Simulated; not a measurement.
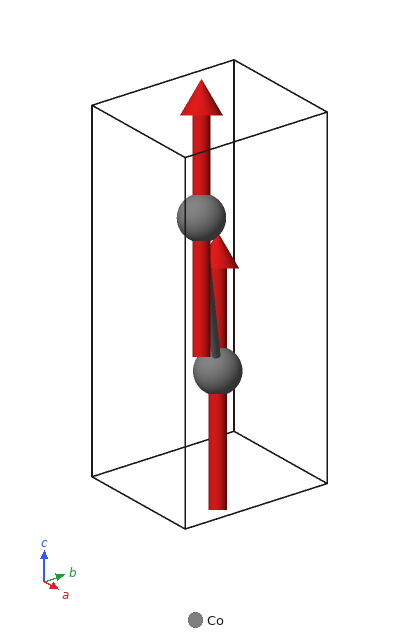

Shown here is a ball-and-stick view of the crystal, taken slightly off an axis. The outline marks the simulation cell. Arrows are the site magnetic moments above 0.25 μB; longer means larger, and red and blue are up and down (without spin-orbit coupling the axis itself is arbitrary).

This is the state reached for Co. Computational set-up: unnamed code, DFT, wPBEh (HSE06 as its authors compose it), plane waves (420 eV) with PAW, scalar-relativistic, k-grid 7×7×4, Fermi-Dirac smearing of 0.1 eV, collinear spins.

> Characterise the magnetic order.

Ferromagnetic (within this cell). Site moments: 2 Co +2.1 μB. The net spin moment of the whole cell is 3.8 μB, including what lies between the atoms and on sites without an arrow.

Origin of the cell: a structure as deposited in the Crystallography Open Database. Earlier steps of the study may have refined or changed the cell and positions. A calculation with the program used it as input.

Run time: the run behind this (2 atoms in its input) took 17 s of wall time on 4 threads (processor not recorded). The program was a development build.
